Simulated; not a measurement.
Nudged elastic band, with input and output: SiNH7O

The run: nudged elastic band of SiNH7O. Method and program: RKS PBE0-D4/def2-SVP.

Some settings of this run were made unusual or wrong on purpose. Figures and captions count atoms from 1; the log counts them from 0 in places.

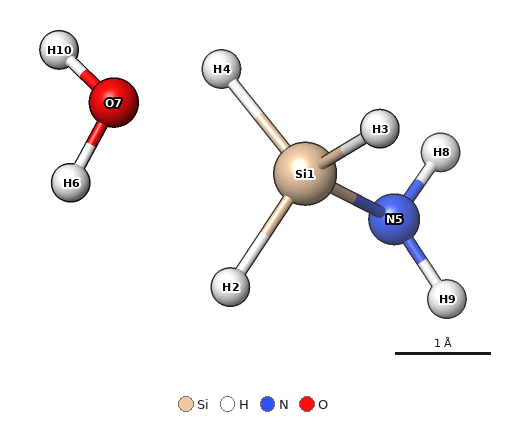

The input geometry (ball-and-stick view, seen at a tilt; atoms are numbered from 1 in the order of the input). Bond lengths as drawn: H–N 1.01 Å, H–O 0.96 Å, H–Si 1.49 Å and N–Si 1.73 Å.

## Outcome

- outcome: converged
- highest image above the start: 1.765 eV
- highest image above the end: 2.447 eV
- dipole moment (one image of the band): 1.67 D
- hardware: 2 threads of Arm Neoverse V2, 23 GiB of memory available, shared host
- wall time: 39 s (CPU time 73 s)
- peak memory: 0.42 GiB

## What went wrong

This input holds a deliberate fault: tolerance too loose. The program still converged; that alone doesn't make its numbers results for the intended system.

## Input
```yaml
crystal:
  periodic: [false, false, false]
  atoms:
    - {symbol: Si, position_ang: [-0.230697, -0.185112, 0.395502]}
    - {symbol: H, position_ang: [1.115079, -0.725614, 0.072057]}
    - {symbol: H, position_ang: [-1.226075, -0.792933, -0.529879]}
    - {symbol: H, position_ang: [-0.274706, 1.292128, 0.244130]}
    - {symbol: N, position_ang: [-0.491297, -0.507773, 2.072999]}
    - {symbol: H, position_ang: [1.473300, 0.266361, -2.450870]}
    - {symbol: O, position_ang: [0.579761, 0.617667, -2.455626]}
    - {symbol: H, position_ang: [-1.278709, -0.082832, 2.536911]}
    - {symbol: H, position_ang: [-0.346665, -1.442703, 2.420548]}
    - {symbol: H, position_ang: [0.680108, 1.560714, -2.305773]}
basis:
  gaussian: {orbitals: def2-SVP}
hamiltonian: {xc: pbe0, dispersion: d4}
neb:
  images: 5
  climbing: true
  max_iterations: 30
  initial_path: idpp
  f_tol: 2.0
  final_atoms:
    - {symbol: Si, position_ang: [-0.901289, 0.429855, -0.149359]}
    - {symbol: H, position_ang: [1.992045, -2.102599, -0.893743]}
    - {symbol: H, position_ang: [-1.572682, -0.724362, -0.785416]}
    - {symbol: H, position_ang: [-1.818579, 1.579690, 0.069730]}
    - {symbol: N, position_ang: [-0.345353, 0.014619, 1.407496]}
    - {symbol: H, position_ang: [1.700385, -1.449200, -1.110872]}
    - {symbol: O, position_ang: [0.260803, 0.818741, -1.256208]}
    - {symbol: H, position_ang: [-0.355736, 0.665222, 2.173085]}
    - {symbol: H, position_ang: [0.214873, -0.798230, 1.599424]}
    - {symbol: H, position_ang: [0.825633, 1.566165, -1.054134]}
```

Launched with:
```bash
dft run in.yaml --threads 2 --pin off --events-out ev --progress --plain --max-ram 4352MiB
```

## Output
```
Functional definition: PBE0
  name "PBE0"
  cite "Adamo & Barone, J. Chem. Phys. 110, 6158 (1999) doi:10.1063/1.478522"
  cite "Perdew, Burke & Ernzerhof, Phys. Rev. Lett. 77, 3865 (1996) doi:10.1103/PhysRevLett.77.3865"
  parent pbe
  parameter a = 0.25
  parameter kappa = 0.804
  parameter beta = 0.06672455060314922
  exchange = (1 - a)*pbe_x(kappa = kappa, mu = beta*pi^2/3) + a*exact_x
  correlation = pbe_c(beta = beta)
861 factors; integrals over basis functions are off by at most 6.5e-4 eV
mean field evaluation 1: about -11508.7639 eV, gradient 6.4e1 eV
mean field evaluation 2: about -11501.4613 eV, gradient 8.6e1 eV
mean field evaluation 4: about -11516.2710 eV, gradient 1.9e0 eV
mean field evaluation 8: about -11516.2880 eV, gradient 7.4e-2 eV
mean field -11516.28798698 eV, -423.2157775013 hartree, gradient 4.0e-5 eV, S^2 0.000000; 0 other end points of the search recorded, 0 dependent functions left out
the calculation of the forces begins
reference -11516.28801267 eV, -423.2157784453 hartree; 18, 18 occupied and 63, 63 virtual orbitals, 861 factors
863 factors; integrals over basis functions are off by at most 3.6e-4 eV
mean field evaluation 16: about -11509.1936 eV, gradient 6.4e1 eV
mean field -11516.95661378 eV, -423.2403490830 hartree, gradient 6.8e-5 eV, S^2 0.000000; 0 other end points of the search recorded, 0 dependent functions left out
[... from here on the field's lines of each further geometry are left out, up to the last ...]
NEB iter   1: max|band force component| = 4.575e0 eV/Å  barrier→ = 5.7917 eV  barrier← = 6.4737 eV  Δτ_max = 0.2000 Å  (174 SCF iters)
NEB iter   2: max|band force component| = 3.957e0 eV/Å  barrier→ = 4.2321 eV  barrier← = 4.9141 eV  Δτ_max = 0.2000 Å  (142 SCF iters)
NEB iter   3: max|band force component| = 7.508e0 eV/Å  barrier→ = 2.6099 eV  barrier← = 3.2918 eV  Δτ_max = 0.1008 Å  (134 SCF iters)
NEB iter   4: max|band force component| = 2.416e0 eV/Å  barrier→ = 2.1017 eV  barrier← = 2.7837 eV  Δτ_max = 0.2000 Å  (136 SCF iters)
the calculation of the forces begins
reference -11516.85564960 eV, -423.2366387177 hartree; 18, 18 occupied and 63, 63 virtual orbitals, 864 factors
863 factors; integrals over basis functions are off by at most 5.2e-4 eV
mean field evaluation 320: about -11514.4937 eV, gradient 5.7e-3 eV
mean field -11514.49369758 eV, -423.1498385819 hartree, gradient 2.1e-5 eV, S^2 0.000000; 1 other end points of the search recorded, 0 dependent functions left out
the calculation of the forces begins
reference -11514.49372365 eV, -423.1498395399 hartree; 18, 18 occupied and 63, 63 virtual orbitals, 863 factors
NEB iter   5: max|band force component| = 1.543e0 eV/Å  barrier→ = 1.7653 eV  barrier← = 2.4473 eV  CI = image 3  Δτ_max = 0.0000 Å  (249 SCF iters)
```

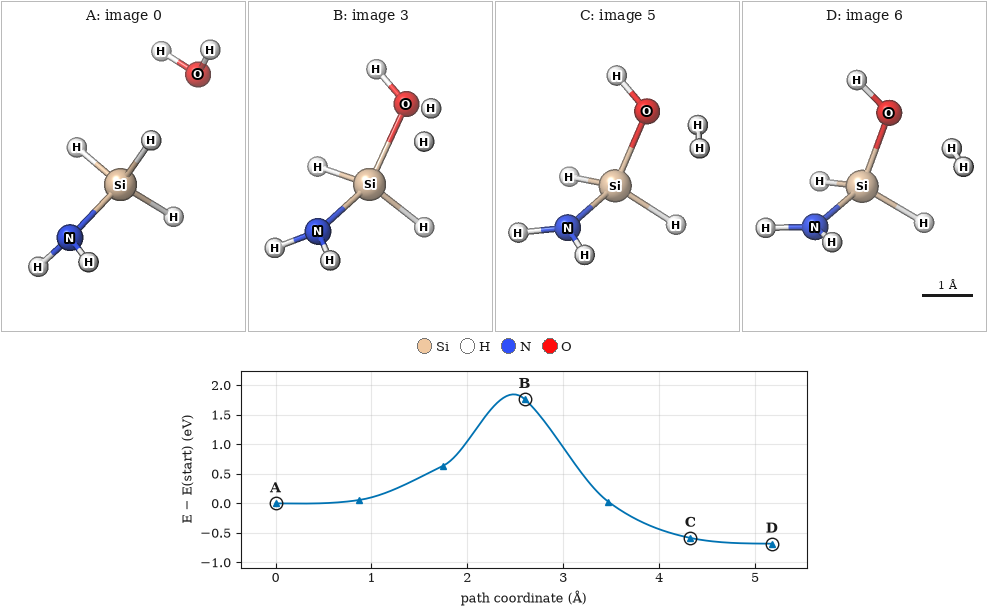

Images of the last band (counted from 0; ball-and-stick, seen at a tilt) above the energy along the path; the line is a cubic interpolation that uses the forces. The highest image is number 3, 1.765 eV above the start and 2.447 eV above the end (the climbing image); the end lies 0.682 eV below the start. The path is 5.17 Å long. The band converged in 5 iterations. The end points carry forces over 0.1 eV/Å, so they aren't fully relaxed minima and the barriers are approximate.

```
Total energy: -11514.62566337 eV, -423.1546882354 hartree
Atom 0 at    -0.388063     0.046781    -0.121856 Å, force    -0.273603     0.272830    -0.174286 eV/Å
Atom 1 at     1.281753    -1.043652    -0.563269 Å, force     0.503195    -1.212015     0.451754 eV/Å
Atom 2 at    -1.317819    -0.892080    -0.801833 Å, force     0.153490    -0.010040    -0.132027 eV/Å
Atom 3 at    -0.803575     1.462637     0.000189 Å, force    -0.601005     0.291781     0.113024 eV/Å
Atom 4 at    -0.426848    -0.284837     1.600436 Å, force     0.404183    -0.148141    -0.287482 eV/Å
Atom 5 at     1.382622    -0.477059    -1.268254 Å, force    -0.300182    -0.698994     1.044458 eV/Å
Atom 6 at     0.615565     0.552473    -1.561191 Å, force    -0.249112     1.276462    -0.201999 eV/Å
Atom 7 at    -0.968038     0.348901     2.188834 Å, force     0.374603     0.115367    -0.344928 eV/Å
Atom 8 at    -0.322476    -1.175097     2.081031 Å, force     0.184333     0.025824    -0.384947 eV/Å
Atom 9 at     0.946979     1.461837    -1.554087 Å, force    -0.195901     0.086928    -0.083566 eV/Å
Dipole moment:     0.016780     0.225626     0.264740 e Å
```

## The last band as extended XYZ (Å, eV, eV/Å)
```
10
Properties=species:S:1:pos:R:3:forces:R:3 image=0 energy=-11516.39098
Si   -0.2307   -0.1851    0.3955    0.0253   0.0320  -0.1666
H     1.1151   -0.7256    0.0721    0.1449  -0.0554  -0.0452
H    -1.2261   -0.7929   -0.5299   -0.1013  -0.0588  -0.1322
H    -0.2747    1.2921    0.2441   -0.0039   0.1588  -0.0251
N    -0.4913   -0.5078    2.0730    0.1493   0.0956   0.0752
H     1.4733    0.2664   -2.4509    0.1578   0.0534   0.0458
O     0.5798    0.6177   -2.4556   -0.3062  -0.1819  -0.0551
H    -1.2787   -0.0828    2.5369   -0.2278   0.1172   0.1419
H    -0.3467   -1.4427    2.4205    0.0371  -0.2693   0.1091
H     0.6801    1.5607   -2.3058    0.1248   0.1085   0.0521
10
Properties=species:S:1:pos:R:3:forces:R:3 image=1 energy=-11516.33258
Si   -0.3080   -0.1979    0.1979   -0.0772   0.0020   0.2495
H     1.0497   -0.7774   -0.0965   -0.0922   0.1618  -0.0452
H    -1.3091   -0.9033   -0.6698    0.0447   0.0175   0.0252
H    -0.5003    1.2792    0.0476    0.1396  -0.0704  -0.0478
N    -0.4581   -0.4230    1.9124    0.0179  -0.0616   0.0208
H     1.4042    0.0942   -2.0436   -0.2919   0.2254  -0.1624
O     0.6422    0.6565   -2.2609    0.3701  -0.2029  -0.0350
H    -1.1374    0.0940    2.4570   -0.0592  -0.0314  -0.0306
H    -0.2657   -1.3270    2.3253   -0.0324  -0.0392   0.0728
H     0.8826    1.5047   -1.8694   -0.0196  -0.0014  -0.0473
10
Properties=species:S:1:pos:R:3:forces:R:3 image=2 energy=-11515.75314
Si   -0.2820   -0.1617   -0.0142   -1.4970   0.7306   0.7268
H     0.9587   -0.9403   -0.2041    0.6958  -0.3839   0.0631
H    -1.3095   -0.9145   -0.8063   -0.0141   0.0378  -0.0913
H    -0.7017    1.3125   -0.0103    0.2545  -0.3154  -0.0222
N    -0.3928   -0.3378    1.7056    0.1667  -0.4139   0.3486
H     1.3492   -0.0557   -1.6228   -0.3385   0.9602  -0.4672
O     0.6268    0.5899   -1.8122    0.6649  -0.7240  -0.7253
H    -0.9658    0.2619    2.2796   -0.1957   0.0822   0.0133
H    -0.2362   -1.2375    2.1454    0.0345   0.0107   0.1165
H     0.9535    1.4830   -1.6608    0.2289   0.0156   0.0377
10
Properties=species:S:1:pos:R:3:forces:R:3 image=3 energy=-11514.62564
Si   -0.3881    0.0468   -0.1219   -0.2736   0.2728  -0.1743
H     1.2818   -1.0437   -0.5633    0.5032  -1.2120   0.4518
H    -1.3178   -0.8921   -0.8018    0.1535  -0.0100  -0.1320
H    -0.8036    1.4626    0.0002   -0.6010   0.2918   0.1130
N    -0.4268   -0.2848    1.6004    0.4042  -0.1481  -0.2875
H     1.3826   -0.4771   -1.2683   -0.3002  -0.6990   1.0445
O     0.6156    0.5525   -1.5612   -0.2491   1.2765  -0.2020
H    -0.9680    0.3489    2.1888    0.3746   0.1154  -0.3449
H    -0.3225   -1.1751    2.0810    0.1843   0.0258  -0.3849
H     0.9470    1.4618   -1.5541   -0.1959   0.0869  -0.0836
10
Properties=species:S:1:pos:R:3:forces:R:3 image=4 energy=-11516.35968
Si   -0.5641    0.2717   -0.2043   -0.7879   0.1038   0.2223
H     1.5305   -1.4079   -0.5015    0.4258  -0.1885  -0.3572
H    -1.3359   -0.8182   -0.8618   -0.0299   0.1186  -0.0844
H    -1.1163    1.6376   -0.0064   -0.4402   0.0820  -0.0121
N    -0.4658   -0.1914    1.4719    0.2964   0.1160  -0.1090
H     1.5651   -0.9027   -1.0980    0.0687  -0.7626   0.6726
O     0.5391    0.6016   -1.4374    0.1388   0.3029   0.1804
H    -0.7820    0.4763    2.1719    0.2953   0.0260  -0.2241
H    -0.3709   -1.1122    1.8946    0.1146   0.1097  -0.4162
H     1.0006    1.4451   -1.4289   -0.0815   0.0922   0.1278
10
Properties=species:S:1:pos:R:3:forces:R:3 image=5 energy=-11516.97511
Si   -0.7027    0.4079   -0.2471   -0.3516  -0.0547  -0.1293
H     1.7896   -1.9019   -0.5054    0.0851   0.0818  -0.2150
H    -1.4567   -0.6724   -0.9377   -0.0792   0.0474   0.0114
H    -1.3534    1.7530   -0.1890   -0.1192  -0.0211  -0.0587
N    -0.5476   -0.0107    1.4084    0.1052   0.0174   0.0609
H     1.7212   -1.3024   -0.9856    0.0039  -0.2743   0.2763
O     0.6167    0.5759   -1.2647    0.0948   0.2236   0.1987
H    -0.7027    0.6691    2.1422    0.1047   0.0027  -0.0311
H    -0.4233   -0.9467    1.7745    0.0626   0.0287  -0.1032
H     1.0591    1.4281   -1.1957    0.0937  -0.0513  -0.0101
10
Properties=species:S:1:pos:R:3:forces:R:3 image=6 energy=-11517.07293
Si   -0.7768    0.5344   -0.3610   -0.4545  -0.0534   0.0113
H     1.8044   -2.4111   -0.3448    0.1010  -0.4608   0.2060
H    -1.4620   -0.5636   -1.0770   -0.0934  -0.0895  -0.0820
H    -1.5407    1.8098   -0.3979   -0.0974   0.1327  -0.0017
N    -0.6268    0.1654    1.2963   -0.0576   0.0040   0.0499
H     1.6639   -1.7425   -0.6487   -0.1068   0.4962  -0.2106
O     0.6357    0.6807   -1.2037    0.4925  -0.0721  -0.3748
H    -0.7018    0.8666    2.0119   -0.0133   0.2126   0.2419
H    -0.2448   -0.6986    1.6412    0.1150  -0.2763   0.1124
H     1.2491    1.3587   -0.9163    0.1145   0.1065   0.0476
```
